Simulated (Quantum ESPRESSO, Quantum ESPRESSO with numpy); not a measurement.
## TlCl: |S| of electrons against n = N_ionised, fitted and tested on a withheld row

System: TlCl, 1 Tl and 1 Cl in the cell, space group Fm-3m. Cell as run: a = 4.380, b = 4.380, c = 4.380 Å, angles 60.0, 60.0, 60.0°, 2 atoms. From the study “TlCl: polar coupling, polarons and model mobilities”.

Method: DFT LDA, scalar-relativistic, plane waves, PseudoDojo norm-conserving pseudopotentials (Quantum ESPRESSO 7.5). Settings shared by all rows: cutoff 62 Ry, fixed occupations. The relaxation-time mobilities include in-scattering, computed again from the inputs after a first pass without it. The continuum model cannot tell whether a carrier traps itself on a few atoms, as holes do in many halides and oxides. Two models stand side by side: the polaron model dresses the carrier and counts polar modes alone, while the relaxation-time model keeps the bare mass and adds acoustic and impurity scattering, so their mobilities need not agree. Hellwarth's formula also reads low where kT is well under the phonon energy, by about 3kT/2ħω. These are closed-form models on parabolic, isotropic bands, good for trends.

Parabolic valleys; elastic rates added, polar scattering with in-scattering (Rode's ladder).

Results; the value marked ? is withheld:

```
n = N_ionised (cm⁻³)  |S| of electrons (μV/K)
            1.000e15                     1055
            1.000e16                      857
            1.000e17                      660
            1.000e18                        ?
            1.000e19                      277
            1.000e20                      110
```

Q: Choose a law, fit it, and give the withheld |S| of electrons (n = N_ionised = 1.000e18 cm⁻³).

**Law.** For a non-degenerate semiconductor the Seebeck coefficient moves by (k/e) ln 10 = 198 μV/K for each decade of carriers, a straight line in log10 n. Only rows with |S| over 200 μV/K (a picked bound, near the onset of degeneracy) and past any maximum of |S| are used. In symbols, S = c0 + c1 log10 n, with |S| of electrons in μV/K.

**Fit.** Least squares on 4 rows: the means are 16.75 for log10 n and 712.25 for the value; the sums about the means are Sxx = 8.75 and Sxy = -1700.75. So c1 = Sxy/Sxx = -194.37 and c0 = 712.25 − c1 × 16.75 = 3967.97.

```
n = N_ionised (cm⁻³)  log10 n  computed     fit  computed − fit
            1.000e15       15      1055  1052.4             2.6
            1.000e16       16       857   858.0            -1.0
            1.000e17       17       660   663.7            -3.7
            1.000e19       19       277   274.9             2.1
```

The slope is -194 μV/K a decade, 98 % of the non-degenerate 198.

**Prediction.** At n = N_ionised = 1.000e18 cm⁻³, log10 n = 18, so the law predicts 469.3 μV/K. The computed value is 466 μV/K, 3.3 below the prediction (0.7 % of it). The row lies between fitted rows, so this is an interpolation. The miss is 1.3 times the rms residual of the fit, 2.5.

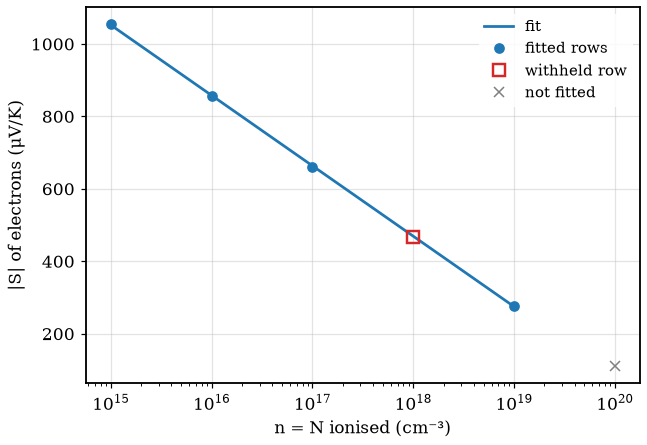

The rows, the fitted law and the withheld row.

Wall times in the study that this comes from, which may hold more runs than are used here (LDA, TlCl, 2 atoms, cutoff 62 Ry), on shared hosts:

| program | run | k-mesh | dense mesh | hardware | runs | wall time |
| --- | --- | --- | --- | --- | --- | --- |
| Quantum ESPRESSO's pw.x | SCF | 6×6×6 | – | 4 MPI ranks of Arm Neoverse V2 | 8 | 3.4 to 6.7 s each |
| Quantum ESPRESSO's pw.x | cell relaxation | 6×6×6 | – | 4 MPI ranks of Arm Neoverse V2 | 1 | 25 s |
| Quantum ESPRESSO's pw.x | states at fixed density | 18×18×18 | 18×18×18 | 4 MPI ranks of Arm Neoverse V2 | 1 | 31 s |
| Quantum ESPRESSO's pw.x | bands at fixed density | – | – | 4 MPI ranks of Arm Neoverse V2 | 8 | 1.8 to 18 s each |
| Quantum ESPRESSO's ph.x | phonons by linear response | 6×6×6 | – | 4 MPI ranks of Arm Neoverse V2 | 1 | 71 s |
| Quantum ESPRESSO's dynmat.x | zone-centre modes, IR and Raman | 6×6×6 | – | 1 thread of Arm Neoverse V2 | 2 | 0.46 to 0.47 s each |

Each time is that of one step. Some steps read the files of earlier runs, which need not all be listed here.

[Launcher and loader lines and one remark on files are left out of these logs.]

[Logs are printed without paths, hosts, clocks, repeated set-up lines and the standing remarks that a program may print on its own settings, such as how far it seeks lower states.]

[Hosts, paths, dates, database ids (printed as entryN), source tags and the programs' standing remarks are cut or masked in the printed files.]
